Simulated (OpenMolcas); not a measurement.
# V⁴⁺ among point charges: CASSCF and CASPT2 levels and susceptibility

How does a field of 4 point charges split the states of V⁴⁺, and what χT follows?

Method: state-averaged CASSCF and CASPT2, spin-orbit coupling by RASSI with atomic mean-field integrals. Code: OpenMolcas 26.06.

**1. The atom as given**

```
Species                           : V⁴⁺ (vanadium, Z = 23, 19 electrons)
Basis                             : ANO-RCC-VDZP [5s4p2d1f], 34 functions
Scalar Hamiltonian                : DKH2, point nucleus
Inactive shells                   : 1s 2s 2p 3s 3p
Active space                      : 1 electron in 5 orbitals (3d)
Some configurations of this space : 3d
Orbitals                          : optimised for each spin and parity, averaged over all roots
```

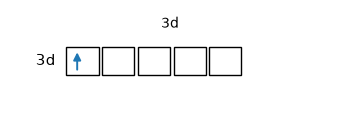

The shells outside the core, filled by Hund's rule for the drawing.

The ion sits among 4 point charges of -2 e arranged as a tetrahedron (Td), 1.97 Å from the ion.

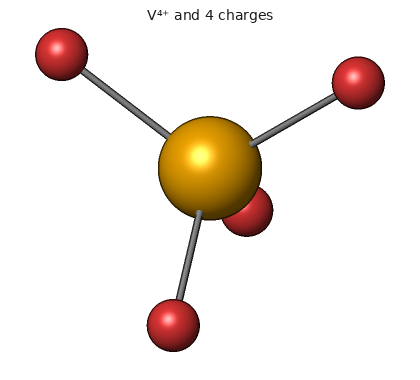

The ion and the point charges (red).

Each step is its own input file, run in one work folder so that later steps find the files of earlier ones. Labels, J, g values, rates, χT and fits are worked out afterwards by a script from the matrices that RASSI stores.

**2. One- and two-electron integrals**

a.inp reads:

```
&GATEWAY
Coord
1

V 0.0 0.0 0.0
Basis=ANO-RCC-VDZP
Group=NoSym
NoMove
AngMom=0.0 0.0 0.0
AMFI
XField
4 Angstrom 0
1.137380 1.137380 1.137380 -2.000000
1.137380 -1.137380 -1.137380 -2.000000
-1.137380 1.137380 -1.137380 -2.000000
-1.137380 -1.137380 1.137380 -2.000000
&SEWARD
```

Run with:

```sh
> OMP_NUM_THREADS=1 MOLCAS_MEM=1689 MOLCAS_PROJECT=a pymolcas a.inp > a.log
```

The log of the run:

```text
Basis set label: V.ANO-RCC...5S4P2D1F.

      Electronic valence basis set:
      ------------------
      Associated Effective Charge  23.000000 au
      Associated Actual Charge     23.000000 au
      Nuclear Model: Point charge

      Shell  nPrim  nBasis  Cartesian Spherical Contaminant
         s      21       5        X
         p      15       4        X
         d      10       2                 X
         f       6       1                 X
                  Relativistic Douglas-Kroll-Hess integrals:
                    - DKH order of Hamiltonian: 2
                    - DKH order of Properties : 0
                  Atomic mean-field integrals
```

**3. Reference wave functions, doublets, 5 roots**

a.inp reads:

```
&RASSCF
FileOrb=start.orb
Symmetry=1
Spin=2
nActEl=1 0 0
Inactive=9
Ras2=5
CIRoot=5 5 1
SDav=5
CIMx=300
Iter=120 100
PrWF=0.3
OrbListing=Nothing
MaxOrb=0
>>> COPY $Project.JobIph JOB001
```

start.orb holds the contracted functions of the basis, ordered by shell, or the orbitals of the step before.

The log of the run (excerpt; [...] marks lines left out):

```text
[...]
      Number of active orbitals                  5
[...]
      Spin quantum number                      0.5
[...]
      Active orbitals                            5
[...]
      Number of CSFs                             5
      Number of root(s) required                 5
[...]
      Convergence after  7 iterations
[...]
      Natural orbitals and occupation numbers for root  1
      sym 1:   0.000000   0.000000   1.000000   0.000000   0.000000
      Natural orbitals and occupation numbers for root  2
      sym 1:  -0.000000   0.000000   0.000000   0.000000   1.000000
      Natural orbitals and occupation numbers for root  3
      sym 1:   0.000000   1.000000   0.000000   0.000000   0.000000
::    RASSCF root number  1 Total energy:   -953.28898804
::    RASSCF root number  2 Total energy:   -953.28898804
::    RASSCF root number  3 Total energy:   -953.28082527
::    RASSCF root number  4 Total energy:   -953.28082527
::    RASSCF root number  5 Total energy:   -953.28082527
```

**4. RASSI: spin-orbit coupling between the states**

a.inp reads:

```
&RASSI
NrOfJobIphs=1 5
1 2 3 4 5
IphNames
JOB001
EJob
SpinOrbit
DIPRint=1.0
SOCoupling=1000.0
Subsets=2
Property=9
'ANGMOM' 1 'ANGMOM' 2 'ANGMOM' 3 'MLTPL  1' 1 'MLTPL  1' 2 'MLTPL  1' 3
'AMFI' 1 'AMFI' 2 'AMFI' 3
SOProperty=3
'ANGMOM' 1 'ANGMOM' 2 'ANGMOM' 3
```

The log of the run (excerpt; [...] marks lines left out):

```text
SPIN-FREE ENERGIES:
  (Shifted by EMIN (a.u.) =       -953.2889880446)
 SF State       Relative EMIN(au)   Rel lowest level(eV)    D:o, cm**(-1)      L_eff
     1             0.0000000000        0.0000000000              0.0000         2.0
     2             0.0000000000        0.0000000000              0.0000         2.0
     3             0.0081627701        0.2221202894           1791.5210         2.0
     4             0.0081627701        0.2221202894           1791.5210         2.0
     5             0.0081627701        0.2221202894           1791.5210         2.0
     Dipole printing threshold changed to   1.00000000E+00
[...]
Eigenvalues of complex Hamiltonian:
   -----------------------------------
  (Shifted by EMIN (a.u.) =       -953.2889880446)
 SO State       Relative EMIN(au)   Rel lowest level(eV)    D:o, cm**(-1)     J-value
     1            -0.0002233168        0.0000000000              0.0000         1.7
     2            -0.0002233168        0.0000000000              0.0000         1.4
     3            -0.0002233168        0.0000000000              0.0000         1.3
     4            -0.0002233168        0.0000000000              0.0000         1.8
     5             0.0078491715        0.2196635964           1771.7064         1.9
     6             0.0078491715        0.2196635964           1771.7064         1.4
     7             0.0078491715        0.2196635964           1771.7064         1.9
     8             0.0078491715        0.2196635964           1771.7064         1.4
     9             0.0092366007        0.2574174671           2076.2119         2.0
    10             0.0092366007        0.2574174671           2076.2119         2.0
Weights of the five most important spin-orbit-free states for each spin-orbit state.
[...]
```

Time for these steps: 1.7 s (1 thread of Arm Neoverse V1, shared host).

Spin-free states, with their symmetry labels:

```csv
state,degeneracy,E (cm-1),free-ion L (%)
2E,2,0,D (100)
2T2,3,1792,D (100)
```

With spin-orbit coupling:

```csv
E (cm-1),Degeneracy,Label,2S+1,g
0.0,4,Γ8,2,
1772,4,Γ8,2,
2076,2,Γ7,2,2.00 2.00 2.00
```

Principal g values are given for doublets only; a zero marks a field direction without first-order Zeeman splitting.

Powder χT (cm³ K/mol): 0.21 at 2 K, 0.22 at 5 K, 0.22 at 10 K, 0.22 at 20 K, 0.24 at 50 K, 0.27 at 100 K, 0.29 at 150 K, 0.32 at 200 K, 0.35 at 250 K, 0.37 at 300 K.

A ligand-field fit to the states below 45000 cm-1 gives 10Dq = -1792 cm-1, the gap between the two states.

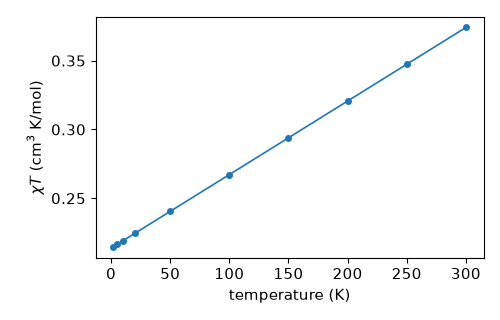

χT against temperature.

Orbitals of the lowest block (energies include the constant potential of the surroundings):

```csv
shell,space,energy (hartree),mean occupation,⟨r²⟩ (bohr²)
1s,inactive,-202.8158,2.000,0.00589
2s,inactive,-24.1669,2.000,0.110
2p,inactive,-20.0707,6.000,0.0914
3s,inactive,-3.0530,2.000,1.03
3p,inactive,-1.8249,6.000,1.11
3d,RAS2,,1.000,1.52
```

**5. CASPT2: IPEA 0.25, imaginary shift 0.1 (closed shells correlated: 3s 3p)**

a.inp reads:

```
>>> COPY JOB001 $Project.JobIph
&CASPT2
Multistate=5 1 2 3 4 5
NoMult
Frozen=5
IPEA=0.25
Imaginary=0.1
MaxIter=60
WThr=0.0 0.3 0.05
PrWF=0.5
NoMix
```

The log of the run:

```text
Orbital specifications:
      -----------------------

      Symmetry species                           1
                                                 a
      Frozen orbitals                            5
      Inactive orbitals                          4
      Active orbitals                            5
      Secondary orbitals                        20
      Deleted orbitals                           0
      Number of basis functions                 34
Type of calculation                        SS-CASPT2
      Fock operator                              state-specific
      IPEA shift                                 0.25
      Real shift                                 0.00
      Imaginary shift                            0.10
      The input orbitals will be transformed to quasi-canonical
Reference energy:        -953.2889880446
      E2 (Non-variational):      -0.1935146773
      Shift correction:          -0.0000669517
      E2 (Variational):          -0.1935816290
      Total energy:            -953.4825696736
      Residual norm:              0.0000002648
      Reference weight:           0.96622
      Contributions to the CASPT2 correlation energy
      Active & Virtual Only:         -0.0000000001
      One Inactive Excited:          -0.0366821878
      Two Inactive Excited:          -0.1568324895
Reference energy:        -953.2889880446
      E2 (Non-variational):      -0.1934445389
      Shift correction:          -0.0000668097
      E2 (Variational):          -0.1935113486
      Total energy:            -953.4824993931
      Residual norm:              0.0000002620
      Reference weight:           0.96626
      Contributions to the CASPT2 correlation energy
      Active & Virtual Only:         -0.0000000001
      One Inactive Excited:          -0.0366097738
      Two Inactive Excited:          -0.1568347650
::    CASPT2 Root  1     Total energy:   -953.48256967
::    CASPT2 Root  2     Total energy:   -953.48249939
::    CASPT2 Root  3     Total energy:   -953.47467693
::    CASPT2 Root  4     Total energy:   -953.47468050
::    CASPT2 Root  5     Total energy:   -953.47423177
```

This run: 0.62 s of run time, 1 thread of Arm Neoverse V1, shared host.

SS-CASPT2: lowest energy less the reference's lowest, -0.1935 hartree; reference weights 0.966.

States without spin-orbit coupling:

```csv
state,degeneracy,E (cm-1),free-ion L (%)
2E,2,0,D (100)
2T2,3,1757,D (100)
```

With spin-orbit coupling:

```tsv
E (cm-1)	Degeneracy	Label	2S+1	g
0	4	Γ8	2	
1740	4	Γ8	2	
2040	2	Γ7	2	2.00 2.00 2.00
```

Powder χT (cm³ K/mol): 0.21 at 2 K, 0.21 at 5 K, 0.22 at 10 K, 0.22 at 20 K, 0.24 at 50 K, 0.27 at 100 K, 0.29 at 150 K, 0.32 at 200 K, 0.35 at 250 K, 0.37 at 300 K.

A ligand-field fit to the states below 45000 cm-1 gives 10Dq = -1757 cm-1, the gap between the two states.

**6. The methods side by side**

A. CASSCF
B. SS-CASPT2, IPEA 0.25, imaginary shift 0.1 (closed shells correlated: 3s 3p)

```csv
method,ground state,first state of that spin (cm-1),first gap with spin-orbit (cm-1),χT at 300 K
A,2E,2T2 1792,1771.7,0.37
B,2E,2T2 1757,1739.0,0.37
```

**7. Results**

```
                                            quantity                                                                        value
                                              method  SS-CASPT2, IPEA 0.25, imaginary shift 0.1 (closed shells correlated: 3s 3p)
                              spin-free ground state                                               2E, 2-fold in its orbital part
first state of the same spin within the active space                                                             2T2 at 1760 cm⁻¹
                                        lowest level                                                                    4-fold Γ8
                                          next level                                                                  1739.0 cm⁻¹
                                         χT at 300 K                                                               0.37 cm³ K/mol
                           effective moment at 300 K                                                                      1.73 μB
```

Cost by method:

```csv
method,time of its own steps,time with the reference
A. CASSCF,1.7 s,1.7 s
"B. SS-CASPT2, IPEA 0.25, imaginary shift 0.1, +3s 3p",0.62 s,2.3 s
```

Times are of one thread on a shared host.

The spin-free ground state (2E) comes to 100 % from free-ion D terms and keeps the highest spin of the shell. χT at 300 K is 0.37, against 0.38 cm³ K/mol for the spin alone; near agreement at one temperature doesn't show that the orbital moment is quenched. A ligand-field fit to the states below 45000 cm-1 gives 10Dq = -1757 cm-1, the gap between the two states. CASPT2 does not keep the components of a term degenerate, and the means are used. An orbital doublet at a regular site is open to a Jahn-Teller distortion, which this geometry leaves out. The field of point charges can differ much from that of real complexes. Point charges carry no covalency, so the field is a model and not that of real ligands.
